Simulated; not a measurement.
## Run report: GaN, single-point calculation

GaN (Cmc2₁, 4 atoms in the cell), computed with DFT PBE, scalar-relativistic, plane waves, PAW, no spin polarisation.

The structure derives from a Materials Project entry. It belongs to a series of runs on one base structure; here: band edges of the strained film's bulk. Figures and captions count atoms from 1; the log counts them from 0 in places.

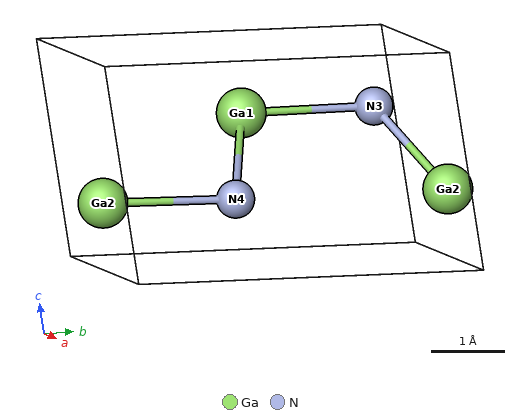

The structure (ball-and-stick view of the cell of the calculation, seen slightly off an axis; atoms are numbered from 1 in the order of the input).

## Input
```yaml
crystal:
  lattice:
    - [3.1302084203, 0.0, 0.0]
    - [0.0, 5.0180433215, 0.0]
    - [-1.5651042102, 0.0, 2.8509827737]
  atoms:
    - { symbol: Ga, position: [0.3348077232, 0.4951553236, 0.6696154464] }
    - { symbol: Ga, position: [0.6651922768, 0.9951553236, 0.3303845536] }
    - { symbol: "N", position: [0.3382701185, 0.8798446764, 0.6765402371] }
    - { symbol: "N", position: [0.6617298815, 0.3798446764, 0.3234597629] }
basis:
  ecutwfc: 420
kpoints:
  mp_grid: { grid: [9, 6, 9] }
  band_path: { path: [VBM, CBM], npoints: 2 }
hamiltonian:
  xc: pbe
scf:
  occupations: { method: gaussian, width: 0.02 }
output:
  forces: true
  stress: true
  eigenvalues: true
```

Run as:
```bash
dft run input.yaml --threads 4 --pin off --max-ram 8192MiB --backend cpu --events-out ev --progress --plain --runs-dir out
```

## Output
```
Engine: dft, x86_64-unknown-linux-gnu
Pseudopotentials: kind: paw
Pseudopotential: Ga, paw, valence charge 13, recommended cutoff 420 eV (normal), Ga.paw
Pseudopotential: N, paw, valence charge 5, recommended cutoff 420 eV (normal), N.paw
Functional definition: PBE
  parameter kappa = 0.804
  parameter beta = 0.06672455060314922
  exchange = pbe_x(kappa = kappa, mu = beta*pi^2/3)
  correlation = pbe_c(beta = beta)
Crystal: 4 atoms, lattice volume = 44.782 Å³
Basis set: ecut = 420 eV, 893 PW (Γ), exchange–correlation on 48×72×48 points (8 copies of the dense FFT grid, shifted against one another)
Bands: 22, of which v1, the nominal top of the filled ones, is band 18 counted from 1 (17 counted from 0)
Symmetry: 4 space group operations
Space group: Cmc21 (ITA 36), of the structure as read, at distance tolerance 3.6e-5 Å
k-points: 100 of 486 (time reversal used)
Non-local potential: Ga, projectors of the file, l = 0: 2, l = 1: 2, l = 2: 3, l = 3: 1
Non-local potential: N, projectors of the file, l = 0: 2, l = 1: 2, l = 2: 1
PAW form: soft (Blöchl's): semilocal exchange-correlation on the pseudo side does not see the compensation charge
PAW one-centre angular grid: Ga, 590 points (default); XC on 64 Gauss nodes
PAW one-centre angular grid: N, 110 points (default); XC on 64 Gauss nodes
Initial density: superposition of atomic densities (neutral atoms: chi_scale 0, normalization atom), corrected by the library's trained network
Initial wavefunctions: pseudopotential atomic-orbital guess
Functional: x = pbe(κ = 0.804, μ = 0.2195149727645171), c = pbe(β = 0.06672455060314922)
SCF iter   1: F=—  HF=-8335.690799 eV  |F-HF|=—  |Δ(HF+E_count)|=         —  Δρ=1.06e-3  dr2=1.61e-4  ethr=1.77e-3  ⟨swp⟩=5.4  Hψ=9265  notcnv=0
preconditioner: auto → Resta (q_TF=auto, 2.631 Å⁻¹)  ε∞=5.0  [insulator: Δε(μ)=1.935 eV  Ē_g=16.689 eV  σ=0.020 eV  W_gap=1.00  n_scr=22 (ndim 8)  ℏωp=33.3 eV  f_vac=0.009  D(μ)=0.00/eV (n_scr^D=0)  ε∞_Penn≈5.0]
SCF iter   2: F=—  HF=-8335.691328 eV  |F-HF|=—  |Δ(HF+E_count)|=   5.29e-4  Δρ=5.61e-4  dr2=4.91e-5  ethr=4.49e-7  ⟨swp⟩=2.7  Hψ=5044  notcnv=0
SCF iter   3: F=—  HF=-8335.691455 eV  |F-HF|=—  |Δ(HF+E_count)|=   1.27e-4  Δρ=1.77e-4  dr2=8.27e-6  ethr=1.36e-7  ⟨swp⟩=2.0  Hψ=3956  notcnv=0
SCF iter   4: F=—  HF=-8335.691462 eV  |F-HF|=—  |Δ(HF+E_count)|=   7.11e-6  Δρ=5.92e-5  dr2=1.42e-6  ethr=2.30e-8  ⟨swp⟩=2.0  Hψ=3915  notcnv=0
SCF iter   5: F=—  HF=-8335.691464 eV  |F-HF|=—  |Δ(HF+E_count)|=   1.83e-6  Δρ=2.52e-5  dr2=2.57e-7  ethr=3.94e-9  ⟨swp⟩=2.6  Hψ=4000  notcnv=0
SCF iter   6: F=-8335.691464 eV  HF=-8335.691464 eV  |F-HF|=1.41e-8  |Δ(HF+E_count)|=   2.60e-7  Δρ=1.02e-5  dr2=5.15e-8  ethr=2.78e-10  ⟨swp⟩=5.0  Hψ=9462  notcnv=0
SCF 1 converged in 6 iterations: F = -8335.691464 eV  dr2 = 5.15e-8
  greatest PAW one-centre occupation: 0.995 electrons in one spin orbital (limit 2), on the Ga atom at site 0 (counted from 0), in its partial waves of l = 2
```

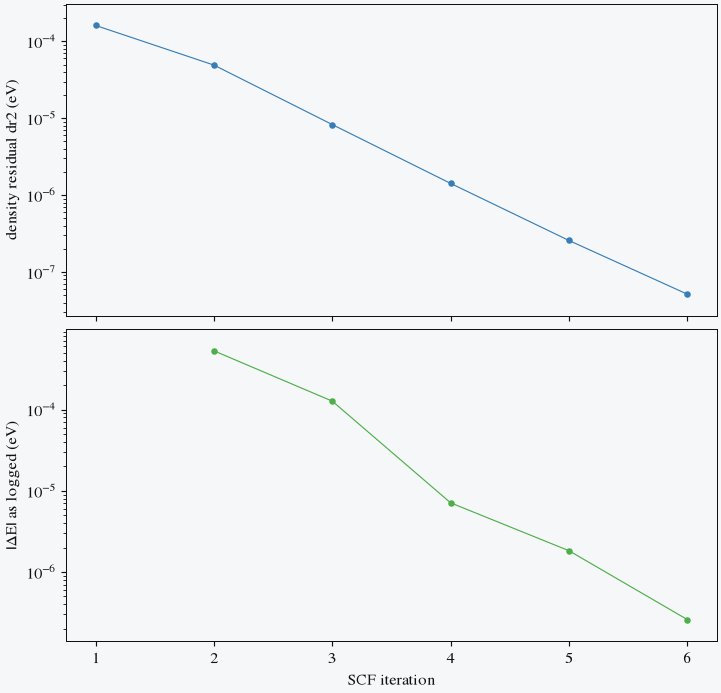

Convergence of the self-consistent field: density residual dr2 and size of the energy change against the SCF iteration. The residual falls at every step.

```
NSCF: frozen V_eff on 52 k-points
NSCF: frozen V_eff on 52 k-points
NSCF: frozen V_eff on 51 k-points
NSCF: frozen V_eff on 5 k-points
NSCF: frozen V_eff on 5 k-points
NSCF: frozen V_eff on 5 k-points
NSCF: frozen V_eff on 5 k-points
NSCF: frozen V_eff on 5 k-points
NSCF: frozen V_eff on 3 k-points
SCF converged after 6 iterations
Free energy (F): -8335.691464 eV
Harris-Foulkes:  -8335.691464 eV  (|F-HF|=1.41e-8)
Internal energy: -8335.691464 eV  (E = F + TS)
E sigma→0 (E₀):  -8335.691464 eV
Fermi energy:    11.084944 eV
--- Per-component energies (eV) ---
  E_band       = -0.175147
  E_kinetic    = 496.219731
  E_local      = -3873.789375  (includes V_loc(G=0)·N_el)
  E_nonlocal   = 949.102049
  E_hartree    = 1786.167084
  E_xc         = -258.232982
  E_vxc        = -269.137280  (∫ρ·V_xc dr)
  E_paw        = -4240.882001  (= ΣΔE_a)
  E_vpaw       = -874.900521  (= ΣTr[D̂ρ^β])
  E_aug_tail   = 0.000034  (compensation charges beyond the density's cutoff)
  E_ewald      = -3194.276004
  E_smearing   = -0.000000  (= −TS)
  E_closure    = 0.000000  (closes the sum)
  Σ components = -8335.691464   (vs F -8335.691464, Δ=0.00e0)
--- Forces (eV/Å), atoms counted from 1 ---
  atom   1  Ga    -0.00000000    -0.00015881     0.00001298
  atom   2  Ga     0.00000000    -0.00015881    -0.00001298
  atom   3  N      0.00000000     0.00015987    -0.00000196
  atom   4  N     -0.00000000     0.00015987     0.00000196
  max |Σ_I F_I| component: 2.11e-6 eV/Å
--- Stress (GPa, compression-positive) ---
       11.081777      -0.000000       0.000000
       -0.000000      16.617350       0.000000
        0.000000       0.000000      -0.006062
  P = ⅓ Tr σ = 9.2310 GPa (92.310 kbar)
--- Band table (eV; the first three rows and the last of 100) ---
  k-point 0: bands = ["-6.1396", "-5.1638", "-3.5089", "-3.4935", "-3.4695", "-3.4341", "-3.4041", "-3.2376", "-3.2363", "-3.1276", "-3.1125", "-1.6888", "3.0080", "8.5143", "9.0018", "9.7775", "10.0841", "10.1158", "12.0541", "13.8558", "19.3737", "19.6606"]
  k-point 1: bands = ["-6.0254", "-5.1362", "-3.4952", "-3.4607", "-3.4548", "-3.4143", "-3.3826", "-3.2447", "-3.2378", "-3.1327", "-3.1243", "-1.6205", "3.1717", "7.6386", "8.7657", "8.8460", "9.9571", "9.9977", "12.9375", "14.6555", "18.6439", "19.4409"]
  k-point 2: bands = ["-5.7348", "-5.0764", "-3.4653", "-3.4255", "-3.3636", "-3.3284", "-3.3155", "-3.2643", "-3.2274", "-3.1674", "-3.1172", "-1.4501", "3.6134", "6.0086", "7.3219", "8.2447", "9.4741", "9.7486", "14.2443", "15.9059", "17.6550", "18.7068"]
  k-point 99: bands = ["-5.0463", "-5.0463", "-3.4012", "-3.4012", "-3.3472", "-3.3472", "-3.2704", "-3.2704", "-3.1374", "-3.1374", "-1.9666", "-1.9666", "4.2736", "4.2736", "6.8629", "6.8629", "8.4784", "8.4784", "15.8938", "15.8938", "17.7186", "17.7186"]
```

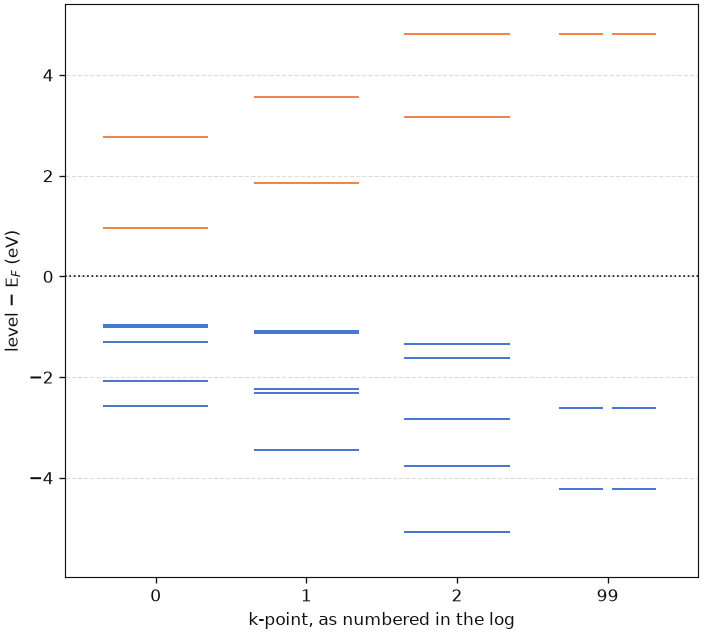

Kohn–Sham levels near the Fermi level (dotted) at the few k-points that the log prints; levels within 0.02 eV of each other stand side by side. Among these points the highest filled and lowest empty levels are 1.94 eV apart, which is the gap on the mesh.

## Results in brief

```csv
quantity,value
outcome,converged
space group (tolerance 0.01 Å),Cmc2₁ (36)
electrons treated,36
free energy,−8335.6915 eV
Fermi energy,11.085 eV
gap on the k-point mesh,1.94 eV
gap on the band path,1.94 eV
pressure,9.23 GPa
largest force (length of the vector),under 0.001 eV/Å
hardware,"4 threads of Intel Xeon @ 2.50GHz (Skylake/Cascade Lake), 32 GiB of memory available, shared host"
wall time,4.3 s (CPU time 16 s)
peak memory,0.48 GiB
```
